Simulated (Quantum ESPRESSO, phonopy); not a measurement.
# PbSe: energy less the reference against volume, fitted and tested on a withheld row

System: PbSe, 1 Pb and 1 Se in the cell, space group Fm-3m. From the study “PbSe (Fm-3m): a volume series of phonon spectra”.

Method: DFT LDA, scalar-relativistic, plane waves, GBRV ultrasoft pseudopotentials (Quantum ESPRESSO 7.5). Settings shared by all rows: cutoff 40 Ry, Gaussian occupations. Imaginary modes appear at V/V0 = 1.015, 1.03 and 1.05, so too few stable volumes remain for a free-energy fit. The supercell is 7.1 Å across at its narrowest and was not tested against a larger one: only its own wavevectors are exact, and acoustic branches between them, with the entropy at low temperature, can be off. The gap is near zero in part of this series and the runs use smearing, so partly filled states at the band edge can make or hide a soft mode on these k-meshes; denser meshes were not tried.

Computed values, one withheld:

| volume (Å³/atom) | energy less the reference (meV/atom) |
| --- | --- |
| 26.667 | ? |
| 27.079 | 1.32 |
| 27.491 | 0.00 |
| 27.904 | 0.95 |
| 28.316 | 3.97 |
| 28.866 | 10.98 |

Q: Fit the rows given and predict the energy less the reference at volume = 26.667 Å³/atom.

**Law.** Energy against volume follows the Birch–Murnaghan form, which is a polynomial in the Eulerian strain: second order (which fixes B′ at 4), a parabola in t = (V/27.904)^(−2/3) − 1. In symbols, E = c0 + c1 t + c2 t², with energy less the reference in meV/atom.

**Fit.** Least squares on 5 rows gives c0 = 0.947, c1 = -203.709 and c2 = 10984.5.

| volume (Å³/atom) | t | computed | fit | computed − fit |
| --- | --- | --- | --- | --- |
| 27.079 | 0.020209 | 1.32 | 1.316 | 0.004 |
| 27.491 | 0.0099905 | 0.00 | 0.008 | -0.008 |
| 27.904 | 0 | 0.95 | 0.947 | 0.003 |
| 28.316 | -0.0097237 | 3.97 | 3.966 | 0.004 |
| 28.866 | -0.022343 | 10.98 | 10.982 | -0.002 |

The slope vanishes at t = 0.009273, so the minimum lies at V = 27.904 × (1 + t)^(−3/2) = 27.52 Å³/atom. There B = V d²E/dV² = (4/9)(1 + t)² (d²E/dt²) / V = 57.9 GPa.

**Prediction.** At volume = 26.667 Å³/atom, t = 0.03069, so the law predicts 5.041 meV/atom. The computed value is 4.93 meV/atom, 0.111 below the prediction. The row lies beyond the fitted rows, so this is an extrapolation. The miss is 24 times the rms residual of the fit, 0.005.

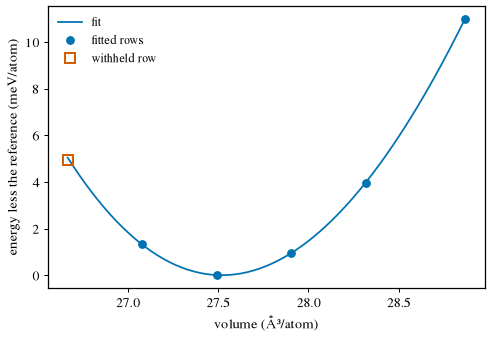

The rows, the fitted law and the withheld row.

Measured cost of this study's runs, whether or not they are used above (Quantum ESPRESSO's pw.x, LDA, PbSe, cutoff 40 Ry), on shared hosts:

| run | atoms | k-mesh | supercell | hardware | runs | wall time |
| --- | --- | --- | --- | --- | --- | --- |
| SCF | 2 | 6×6×6 | – | 8 MPI ranks of Arm Neoverse V1 | 1 | 2.4 s |
| cell relaxation | 2 | 10×10×10 | – | 8 MPI ranks of Arm Neoverse V1 | 1 | 26 s |
| SCF | 2 | 10×10×10 | – | 8 MPI ranks of Arm Neoverse V1 | 6 | 5.7 to 6.7 s each |
| SCF | 16 in the unit cell | 5×5×5 | 2×2×2 | 4 MPI ranks of Arm Neoverse V1 | 3 | 12 min each |
| SCF | 16 in the unit cell | 4×4×4 | 2×2×2 | 4 MPI ranks of Arm Neoverse V1 | 4 | 7.4 to 8.5 min each |

[Hosts, paths, dates, database ids (printed as entryN), source tags and the programs' standing remarks are cut or masked in the printed files.]

[A step with changed settings may run another functional than the one named; its input shows which.]
